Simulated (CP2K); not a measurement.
## AgCl: 6 runs along one coordinate

System: AgCl (Fm-3m, 2 atoms in the cell).
Method: Kohn-Sham DFT of a periodic cell, PBEsol, GTH-PBE with UZH-TZVP basis, no spin polarisation (CP2K 2026.2).

The 6 runs differ only in the geometry, by an even scaling of the cell at fixed fractional positions. The structure derives from an entry of the Crystallography Open Database.

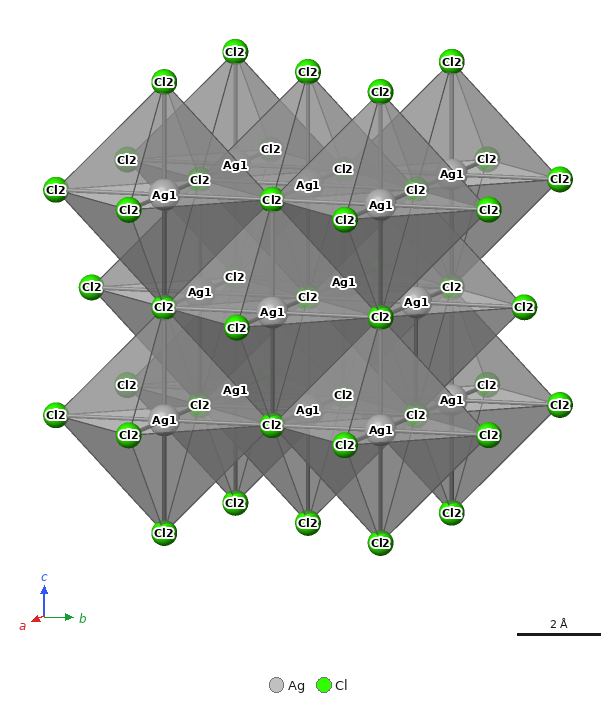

Figure 1. The structure of run 4 (polyhedral view of the cell 4 times as large as that of the calculation, set on its symmetry axes, seen slightly off an axis; polyhedra are completed across the faces of the cell; atoms are numbered from 1 in the order of the input).

## Input of run 4
```
&GLOBAL
  PROJECT agcl_eos
  RUN_TYPE ENERGY_FORCE
  PRINT_LEVEL LOW
&END GLOBAL
&FORCE_EVAL
  METHOD QS
  STRESS_TENSOR ANALYTICAL
  &DFT
    BASIS_SET_FILE_NAME BASIS_MOLOPT_UZH
    POTENTIAL_FILE_NAME POTENTIAL_UZH
    WFN_RESTART_FILE_NAME previous-RESTART.kp
    &MGRID
      CUTOFF 450
      REL_CUTOFF 60
      NGRIDS 5
    &END MGRID
    &QS
      METHOD GPW
      EPS_DEFAULT 1.0E-9
    &END QS
    &KPOINTS
      SCHEME MONKHORST-PACK 8 8 8
      GAMMA_CENTERED T
      SYMMETRY T
      SYMMETRY_BACKEND SPGLIB
    &END KPOINTS
    &SCF
      SCF_GUESS RESTART
      EPS_SCF 1.0E-6
      MAX_SCF 100
      ADDED_MOS 13
      CHOLESKY OFF
      EPS_EIGVAL 1.0E-7
      &DIAGONALIZATION ON
        ALGORITHM STANDARD
      &END DIAGONALIZATION
      &MIXING ON
        METHOD BROYDEN_MIXING
        ALPHA 0.4
        BETA 1.5
        NBUFFER 8
      &END MIXING
      &SMEAR ON
        METHOD FERMI_DIRAC
        ELECTRONIC_TEMPERATURE [K] 580.226
      &END SMEAR
    &END SCF
    &XC
      &XC_FUNCTIONAL
        &GGA_X_PBE_SOL
        &END GGA_X_PBE_SOL
        &GGA_C_PBE_SOL
        &END GGA_C_PBE_SOL
      &END XC_FUNCTIONAL
    &END XC
    &PRINT
      &KPOINTS ON
      &END KPOINTS
      &MULLIKEN ON
      &END MULLIKEN
      &MO ON
        ENERGIES T
        OCCUPATION_NUMBERS T
        &EACH
          QS_SCF 0
        &END EACH
        ADD_LAST NUMERIC
      &END MO
    &END PRINT
  &END DFT
  &SUBSYS
    &CELL
      A 3.8934898998 0.0000000000 0.0000000000
      B 1.9467449499 3.3718611627 0.0000000000
      C 1.9467449499 1.1239537209 3.1790211911
      PERIODIC XYZ
    &END CELL
    &COORD
      SCALED
      Ag  0.0000000000 0.0000000000 0.0000000000
      Cl  0.5000000000 0.5000000000 0.5000000000
    &END COORD
    &KIND Ag
      BASIS_SET TZVP-MOLOPT-PBE-GTH-q11
      POTENTIAL GTH-PBE-q11
    &END KIND
    &KIND Cl
      BASIS_SET TZVP-MOLOPT-PBE-GTH-q7
      POTENTIAL GTH-PBE-q7
    &END KIND
    &PRINT
      &ATOMIC_COORDINATES ON
      &END ATOMIC_COORDINATES
      &CELL ON
      &END CELL
      &SYMMETRY ON
      &END SYMMETRY
    &END PRINT
  &END SUBSYS
  &PRINT
    &FORCES ON
    &END FORCES
    &STRESS_TENSOR ON
    &END STRESS_TENSOR
  &END PRINT
&END FORCE_EVAL
```

Command:
```bash
OMP_NUM_THREADS=1 cp2k.psmp -i agcl_eos.inp -o agcl_eos.out
```

Run 3 differs from it as follows:
```diff
-      A 3.8934898998 0.0000000000 0.0000000000
-      B 1.9467449499 3.3718611627 0.0000000000
-      C 1.9467449499 1.1239537209 3.1790211911
+      A 3.8419144244 0.0000000000 0.0000000000
+      B 1.9209572121 3.3271954907 0.0000000000
+      C 1.9209572121 1.1090651635 3.1369099918
```

## Results, with one run withheld

```tsv
run	volume per atom (Å³)	free energy per atom, from the lowest run given (meV)	pressure (GPa)	gap on the mesh (eV)
1	19.231	9.79	3.67	0.65
2	19.640	2.37	2.17	0.64
3	20.049	?	?	?
4	20.868	0.00	−1.33	0.64
5	21.277	4.59	−2.24	0.65
6	21.686	11.33	−3.03	0.65
```

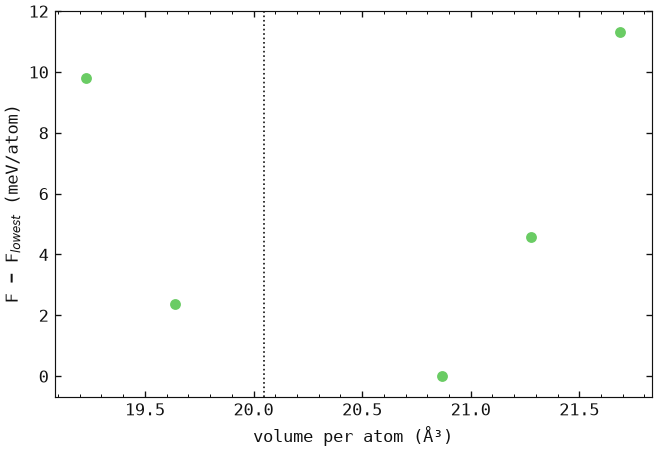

Figure 2. Free energy per atom of the runs given; the dotted line marks run 3.

Estimate the energy of run 3 from the others.

A cubic polynomial in V^(−2/3) (the Birch–Murnaghan form), fitted to the 5 runs given, misses them by under 0.01 meV per atom. With x = V^(−2/3) − 0.13349 Å⁻², it reads F = −2.0229 − 616.28 x + 4.4137e+05 x² + 2.1555e+06 x³ (meV per atom). At run 3 it gives −1.46 meV per atom, and the run itself gives −1.46. The slope of the fit gives a pressure −dF/dV of 0.85 GPa there, and the run prints 0.85 GPa. The fit has its minimum at 20.344 Å³ per atom, where V d²F/dV² gives 56.2 GPa: the bulk modulus at this level, since symmetry fixes the shape and the positions.

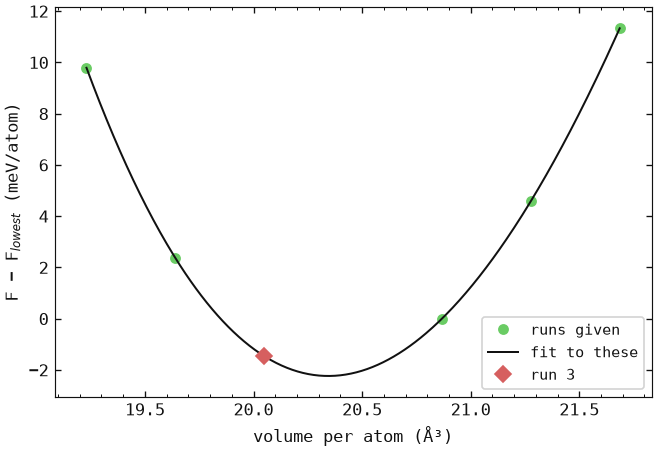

Figure 3. The fit and the withheld run.

## Some lines of the output (run 3)
```
[...]
 CELL| Volume [angstrom^3]:                                            40.098494
 CELL_REF| Volume [angstrom^3]:                                        40.098494
                        Smear method:                                FERMI_DIRAC
  Step     Update method      Time    Convergence         Total energy    Change
  Fermi energy:                                                 0.17628785947740
  Total energy:                                               -52.01456840999578
  Total energy (extrapolated to T->0):                        -52.01456799023595
 MO| E(Fermi):            0.176288 a.u.          4.797037 eV
 MO| Band gap:            0.158749 a.u.          4.319786 eV
 MO| Band gap:            0.159532 a.u.          4.341094 eV
```

Cost: 6 timed runs behind this (PBEsol single point; inputs of 2 atoms) took 30 to 45 s of wall time each (median 40 s), on one thread of AMD EPYC 7R43 (Zen 3). The hosts were shared with other jobs, which can slow a run.
